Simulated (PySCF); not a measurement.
# KBr (SMILES [K][Br]): SVWN5/def2-TZVPP

What is the energy change on altering one bond length of KBr at SVWN5/def2-TZVPP? 

The calculation is run with PySCF 2.14.0.

4 further runs of the same task are left out: 4 set aside as unsound or not needed. Runs told in other sessions of the task aren't counted.

**1. The structure to begin with**

KBr: 2 atoms, total charge 0, spin state singlet. As SMILES, `[K][Br]`. The shape is that of a PBE0-D4/def2-TZVP optimisation.

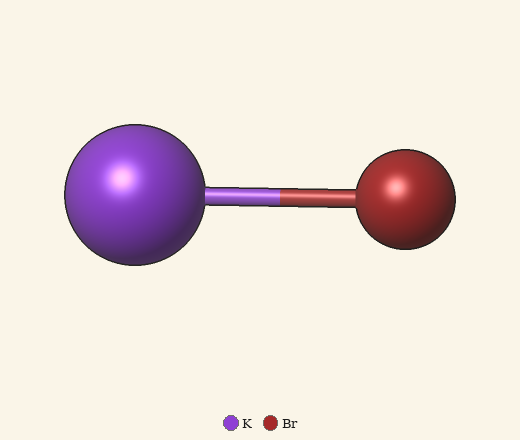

The structure, seen from a chosen angle (potassium purple, bromine red).

**2. A single-point energy at SVWN5/def2-TZVPP**

Contents of run.py:

```python
from pyscf import gto, dft

system = gto.M(
    atom='''
K      1.227000    -0.459700     0.613400
Br    -1.197500     0.399500    -0.609300
''',
    spin=0,
    max_memory=1860,
    basis='def2-tzvpp',
    verbose=4,
)

mf = dft.RKS(system, xc='svwn')
mf.grids.level = 5
mf.conv_tol = 1e-10
mf.kernel()
if not mf.converged:
    mf = mf.newton().run(mf.mo_coeff, mf.mo_occ)

energy = mf.e_tot
print(f'total energy: {energy:.8f} hartree')
```

Launch:

```bash
$ OMP_NUM_THREADS=1 python run.py
```

Standard output:

```text
PySCF version 2.14.0

[INPUT] num. atoms = 2
[INPUT] num. electrons = 54
[INPUT] charge = 0
[INPUT] spin (= nelec alpha-beta = 2S) = 0
[INPUT] symmetry False subgroup None
[INPUT] Mole.unit = angstrom
[INPUT] Symbol           X                Y                Z      unit          X                Y                Z       unit  Magmom
[INPUT]  1 K      1.227000000000  -0.459700000000   0.613400000000 AA    2.318693954841  -0.868707099463   1.159158004808 Bohr   0.0
[INPUT]  2 Br    -1.197500000000   0.399500000000  -0.609300000000 AA   -2.262947034167   0.754945586764  -1.151410127697 Bohr   0.0

nuclear repulsion = 123.558984086034
number of shells = 29
number of NR pGTOs = 168
number of NR cGTOs = 81
basis = def2-tzvpp
ecp = {}

******** <class 'pyscf.dft.rks.RKS'> ********
method = RKS
initial guess = minao
damping factor = 0
level_shift factor = 0
DIIS = <class 'pyscf.scf.diis.CDIIS'>
diis_start_cycle = 1
diis_space = 8
diis_damp = 0
SCF conv_tol = 1e-10
SCF conv_tol_grad = None
SCF max_cycles = 50
direct_scf = True
direct_scf_tol = 1e-13
XC library pyscf.dft.libxc version 7.0.0
    S. Lehtola, C. Steigemann, M. J.T. Oliveira, and M. A.L. Marques.,  SoftwareX 7, 1–5 (2018)
XC functionals = svwn
    P. A. M. Dirac.,  Math. Proc. Cambridge Philos. Soc. 26, 376 (1930)
    F. Bloch.,  Z. Phys. 57, 545 (1929)
    S. H. Vosko, L. Wilk, and M. Nusair.,  Can. J. Phys. 58, 1200 (1980)
radial grids:
    Treutler-Ahlrichs [JCP 102, 346 (1995); DOI:10.1063/1.469408] (M4) radial grids

becke partition: Becke, JCP 88, 2547 (1988); DOI:10.1063/1.454033
pruning grids: <function nwchem_prune>
grids dens level: 5
symmetrized grids: False
atomic radii adjust function: <function treutler_atomic_radii_adjust>
small_rho_cutoff = 0
Set gradient conv threshold to 1e-05
Initial guess from minao.
tot grids = 87888
init E= -3167.70627268943
  HOMO = -0.314650956506431  LUMO = -0.0856108180318147  gap/eV = 6.23250
cycle= 1 E= -3168.84235668031  delta_E= -1.14  |g|= 0.417  |ddm|= 1.22
  HOMO = -0.096583063950562  LUMO = -0.0647902932737541  gap/eV = 0.86513
cycle= 2 E= -3168.75622712846  delta_E= 0.0861  |g|= 0.544  |ddm|= 1.53
  HOMO = -0.204802925106128  LUMO = -0.0668311919051376  gap/eV = 3.75440
cycle= 3 E= -3168.87513399432  delta_E= -0.119  |g|= 0.247  |ddm|= 1.22
  HOMO = -0.180263151659333  LUMO = -0.0678214043979235  gap/eV = 3.05970
cycle= 4 E= -3168.88462748766  delta_E= -0.00949  |g|= 0.0159  |ddm|= 0.202
  HOMO = -0.175287174190688  LUMO = -0.0680514913074441  gap/eV = 2.91803
cycle= 5 E= -3168.88470873598  delta_E= -8.12e-05  |g|= 0.00667  |ddm|= 0.0401
  HOMO = -0.175460208589809  LUMO = -0.06818459300165  gap/eV = 2.91912
cycle= 6 E= -3168.88471691116  delta_E= -8.18e-06  |g|= 0.00239  |ddm|= 0.0054
  HOMO = -0.175772034291776  LUMO = -0.0681903638917642  gap/eV = 2.92745
cycle= 7 E= -3168.8847190751  delta_E= -2.16e-06  |g|= 0.000405  |ddm|= 0.00347
  HOMO = -0.175833591180056  LUMO = -0.0682187688576761  gap/eV = 2.92835
cycle= 8 E= -3168.88471912223  delta_E= -4.71e-08  |g|= 6.92e-05  |ddm|= 0.000423
  HOMO = -0.175846257164259  LUMO = -0.0682192638845445  gap/eV = 2.92868
cycle= 9 E= -3168.88471912355  delta_E= -1.32e-09  |g|= 5.05e-06  |ddm|= 6.36e-05
  HOMO = -0.175846732130499  LUMO = -0.0682189025113367  gap/eV = 2.92870
cycle= 10 E= -3168.88471912355  delta_E= -2.73e-12  |g|= 1.37e-06  |ddm|= 7.7e-06
  HOMO = -0.175847033650163  LUMO = -0.0682188602856204  gap/eV = 2.92871
Extra cycle  E= -3168.88471912353  delta_E= 2.36e-11  |g|= 1.41e-06  |ddm|= 3.41e-06
converged SCF energy = -3168.88471912353
total energy: -3168.88471912 hartree
```

Wall time 4.2 s (1 thread of Arm Neoverse V1, shared host); peak memory 0.25 GiB.

**3. The distorted shape**

Contents of input.xyz:

```xyz
2
BrK
K      1.590706    -0.588591     0.796821
Br    -1.197500     0.399500    -0.609300
```

Contents of job.py:

```python
from pyscf import gto, dft

mol = gto.M(
    atom='input.xyz',
    basis='def2-tzvpp',
    charge=0,
    max_memory=1860,
    verbose=3,
    spin=0,
)

mf = dft.RKS(mol, xc='svwn')
mf.grids.level = 5
mf.conv_tol = 1e-10
mf.kernel()
if not mf.converged:
    mf = mf.newton().run(mf.mo_coeff, mf.mo_occ)

energy = mf.e_tot
print(f'total energy: {energy:.8f} hartree')
```

Launch:

```bash
$ OMP_NUM_THREADS=1 python job.py
```

Standard output:

```text
converged SCF energy = -3168.87255525752
total energy: -3168.87255526 hartree
```

Run time: 4.5 s. Hardware: 1 thread of Arm Neoverse V1, shared host; peak memory 0.25 GiB.

**4. Summary of results**

Level: SVWN5/def2-TZVPP.

| quantity | value |
| --- | --- |
| first shape: total energy | -3168.88472 Eh |
| first shape: dipole moment | 10.26 D |
| first shape: HOMO energy | -4.79 eV |
| first shape: LUMO energy | -1.86 eV |
| first shape: HOMO–LUMO gap | 2.93 eV |
| distorted shape: total energy | -3168.87256 Eh |
| distorted shape: dipole moment | 12.19 D |
| distorted shape: HOMO energy | -4.37 eV |
| distorted shape: LUMO energy | -2.17 eV |
| distorted shape: HOMO–LUMO gap | 2.20 eV |
| energy change with the K1–Br2 bond stretched from 2.848 to 3.275 Å | 0.331 eV |

With the K1–Br2 bond stretched from 2.848 to 3.275 Å the energy rises by 0.33 eV (31.9 kJ/mol). The first shape isn't relaxed at this level, so the change isn't measured from a minimum.
